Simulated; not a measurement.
**AlCo: single-point calculation**

- system: AlCo (R-3m, 2 atoms in the cell)
- method: DFT PBEsol, scalar-relativistic, plane waves, PAW, no spin polarisation

The structure derives from a Materials Project entry. It belongs to a series of runs on one base structure; here: band edges of the strained film's bulk.

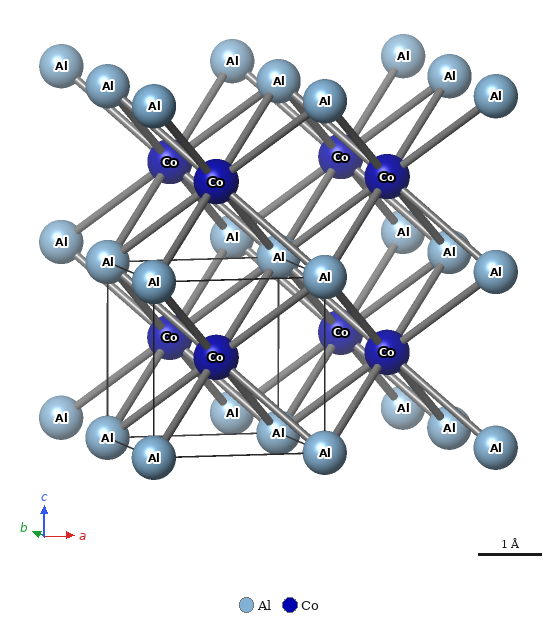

**Figure 1.** The structure (ball-and-stick view of the reduced cell, repeated 2 × 2 × 2, seen slightly off an axis).

Input file:
```yaml
crystal:
  lattice:
    - [4.0007767834, 1.08e-08, -0.0003862302]
    - [-2.0003883824, 3.4647743346, 0.0003862302]
    - [-2.0005452838, 1.1550153581, 1.6283739254]
  atoms:
    - { symbol: Al, position: [0.0, 0.0, 0.0] }
    - { symbol: Co, position: [0.5, 0.5, 0.5] }
basis:
  ecutwfc: 420
kpoints:
  mp_grid: { grid: [9, 9, 21] }
hamiltonian:
  xc: pbesol
scf:
  occupations: { method: gaussian, width: 0.1 }
output:
  forces: true
  stress: true
  eigenvalues: true
```

Run on 4 threads of AMD EPYC (Zen 3), 189 GiB of memory available, shared host.

Run as:
```bash
dft run input.yaml --threads 4 --pin off --max-ram 8192MiB --backend cpu --events-out ev --progress --plain --runs-dir out
```

The program's output:
```
basis.fft_grid_basis auto: the FFT boxes are laid along the combinations [[1, 0, 1], [0, 1, -1], [0, 0, 1]] of the cell's own vectors, 2.826, 2.826 and 2.826 Å long. The dense box has 20×20×20 points. Along the cell's own vectors, as sized, it would have 27×27×20, 1.82 times as many. basis.fft_grid_basis: typed keeps the cell's own vectors: state it where this run's energies or levels are differenced outside the engine with another run's, or held beside a run that keeps those vectors.
Engine: dft, x86_64-unknown-linux-gnu
Pseudopotentials: kind: paw
Pseudopotential: Al, paw, valence charge 3, recommended cutoff 420 eV (normal), Al.paw
Pseudopotential: Co, paw, valence charge 17, recommended cutoff 420 eV (normal), Co.paw
Functional definition: PBEsol
  exchange = pbesol_x
  correlation = pbesol_c
Crystal: 2 atoms, lattice volume = 22.569 Å³
Basis set: ecut = 420 eV, 461 PW (Γ), FFT grids on a1+a3, a2−a3, a3, exchange–correlation on 40×40×40 points (8 copies of the dense FFT grid, shifted against one another)
Bands: 14, of which v1, the nominal top of the filled ones, is band 10 counted from 1 (9 counted from 0)
Symmetry: 4 space group operations
Space group: C2/m (ITA 12), of the structure as read, at distance tolerance 2.8e-5 Å
k-points: 475 of 1701
Non-local potential: Al, projectors of the file, l = 0: 2, l = 1: 2, l = 2: 1
Non-local potential: Co, projectors of the file, l = 0: 3, l = 1: 2, l = 2: 3, l = 3: 1
PAW form: soft (Blöchl's): semilocal exchange-correlation on the pseudo side does not see the compensation charge
PAW frozen core: Al, regenerated for the run's functional, and the local potential with it (the file was generated under x = pbe(κ = 0.804, μ = 0.2195149727645171), c = pbe(β = 0.06672455060314922))
PAW frozen core: Co, regenerated for the run's functional, and the local potential with it (the file was generated under x = pbe(κ = 0.804, μ = 0.2195149727645171), c = pbe(β = 0.06672455060314922))
PAW one-centre angular grid: Al, 110 points (default); XC on 64 Gauss nodes
PAW one-centre angular grid: Co, 590 points (default); XC on 64 Gauss nodes
Initial density: superposition of atomic densities (neutral atoms: chi_scale 0, normalization atom), corrected by the library's trained network
Initial wavefunctions: pseudopotential atomic-orbital guess
Functional: x = pbesol(κ = 0.804, μ = 0.12345679012345678), c = pbesol(β = 0.046)
SCF iter   1: F=—  HF=-5618.787784 eV  |F-HF|=—  |Δ(HF+E_count)|=         —  Δρ=2.70e-2  dr2=1.01e-1  ethr=1.77e-3  ⟨swp⟩=4.2  Hψ=30688  notcnv=0
preconditioner: auto → none  [metal: Δε(μ)=0.019 eV  Ē_g=8.411 eV  σ=0.100 eV  W_gap=0.11  n_scr=6 (ndim 8)  ℏωp=27.1 eV  f_vac=0.000  D(μ)=0.68/eV (n_scr^D=6)  sad-step TF]
SCF iter   2: F=—  HF=-5618.778364 eV  |F-HF|=—  |Δ(HF+E_count)|=   9.42e-3  Δρ=1.19e-2  dr2=2.21e-2  ethr=5.05e-4  ⟨swp⟩=2.0  Hψ=11735  notcnv=0  defer=11
SCF iter   3: F=—  HF=-5618.775975 eV  |F-HF|=—  |Δ(HF+E_count)|=   2.39e-3  Δρ=1.61e-3  dr2=4.27e-4  ethr=1.11e-4  ⟨swp⟩=1.0  Hψ=6660  notcnv=0  defer=11
SCF iter   4: F=—  HF=-5618.775944 eV  |F-HF|=—  |Δ(HF+E_count)|=   3.14e-5  Δρ=2.15e-4  dr2=2.48e-6  ethr=2.14e-6  ⟨swp⟩=1.9  Hψ=7504  notcnv=0  defer=11
SCF iter   5: F=—  HF=-5618.775948 eV  |F-HF|=—  |Δ(HF+E_count)|=   4.08e-6  Δρ=2.03e-5  dr2=2.64e-8  ethr=1.24e-8  ⟨swp⟩=2.2  Hψ=9555  notcnv=0  defer=11
SCF iter   6: F=-5618.775948 eV  HF=-5618.775948 eV  |F-HF|=1.39e-9  |Δ(HF+E_count)|=   1.07e-8  Δρ=4.57e-6  dr2=1.96e-9  ethr=1.32e-10  ⟨swp⟩=2.2  Hψ=22385  notcnv=0
SCF 1 converged in 6 iterations: F = -5618.775948 eV  dr2 = 1.96e-9
  greatest PAW one-centre occupation: 1.001 electrons in one spin orbital (limit 2), on the Co atom at site 1 (counted from 0), in its partial waves of l = 1
```

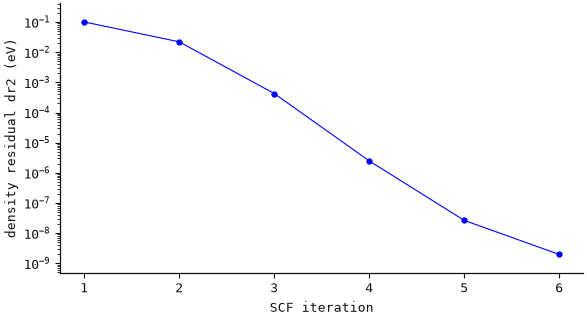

**Figure 2.** Convergence of the self-consistent field: density residual dr2 against the SCF iteration. The residual falls at every step.

```
SCF converged after 6 iterations
Free energy (F): -5618.775948 eV
Harris-Foulkes:  -5618.775948 eV  (|F-HF|=1.39e-9)
Internal energy: -5618.772691 eV  (E = F + TS)
E sigma→0 (E₀):  -5618.774320 eV
Entropy (-TS):   -0.003257 eV (-1.628 meV/atom)
Fermi energy:    14.807184 eV
--- Per-component energies (eV) ---
  E_band       = -277.363978
  E_kinetic    = 484.775335
  E_local      = -3641.913965  (includes V_loc(G=0)·N_el)
  E_nonlocal   = 468.482234
  E_hartree    = 1572.173148
  E_xc         = -199.626556
  E_vxc        = -236.896254  (∫ρ·V_xc dr)
  E_paw        = -1940.328945  (= ΣΔE_a)
  E_vpaw       = -496.160787  (= ΣTr[D̂ρ^β])
  E_aug_tail   = 0.000059  (compensation charges beyond the density's cutoff)
  E_ewald      = -2362.541560
  E_core_change = 0.207558  (= ΣΔE_core)
  E_smearing   = -0.003257  (= −TS)
  E_closure    = -0.000000  (closes the sum)
  Σ components = -5618.775948   (vs F -5618.775948, Δ=0.00e0)
--- Forces (eV/Å), atoms counted from 1 ---
  atom   1  Al    -0.00000000     0.00000000     0.00000000
  atom   2  Co     0.00000000     0.00000000     0.00000000
  max |Σ_I F_I| component: 2.37e-30 eV/Å
--- Stress (GPa, compression-positive) ---
       -0.993218      -0.046630       0.000521
       -0.046630      -1.047062      -0.000301
        0.000521      -0.000301       0.008400
  P = ⅓ Tr σ = -0.6773 GPa (-6.773 kbar)
--- Band table (eV; the first three rows and the last of 475) ---
  k-point 0: bands = ["-79.6698", "-43.1017", "-43.1010", "-43.1000", "3.5280", "11.6833", "11.6843", "13.9485", "13.9564", "13.9567", "20.8403", "20.8565", "20.8604", "23.6211"]
  k-point 1: bands = ["-79.6696", "-43.1026", "-43.1019", "-43.1009", "3.6601", "11.6976", "11.6986", "13.8878", "13.9157", "13.9160", "20.3803", "20.3839", "20.7256", "24.2887"]
  k-point 2: bands = ["-79.6688", "-43.1051", "-43.1046", "-43.1036", "4.0528", "11.7402", "11.7411", "13.7148", "13.7915", "13.7918", "19.5541", "19.5567", "20.4628", "25.6781"]
  k-point 474: bands = ["-79.6634", "-43.1404", "-43.1397", "-43.0942", "8.7036", "10.8576", "11.9127", "12.6656", "13.3331", "13.3657", "14.9396", "17.8016", "19.6724", "26.3310"]
```

Key numbers:

| quantity | value |
| --- | --- |
| outcome | converged |
| space group (tolerance 0.01 Å) | R-3m (166) |
| electrons treated | 20 |
| free energy | −5618.7759 eV |
| Fermi energy | 14.807 eV |
| gap on the k-point mesh | none (metallic) |
| pressure | −0.68 GPa |
| largest force (length of the vector) | under 0.001 eV/Å |
| wall time | 13 s (CPU time 18 s) |
| peak memory | 0.45 GiB |

The run has no spin polarisation, so a magnetic state may lie lower.
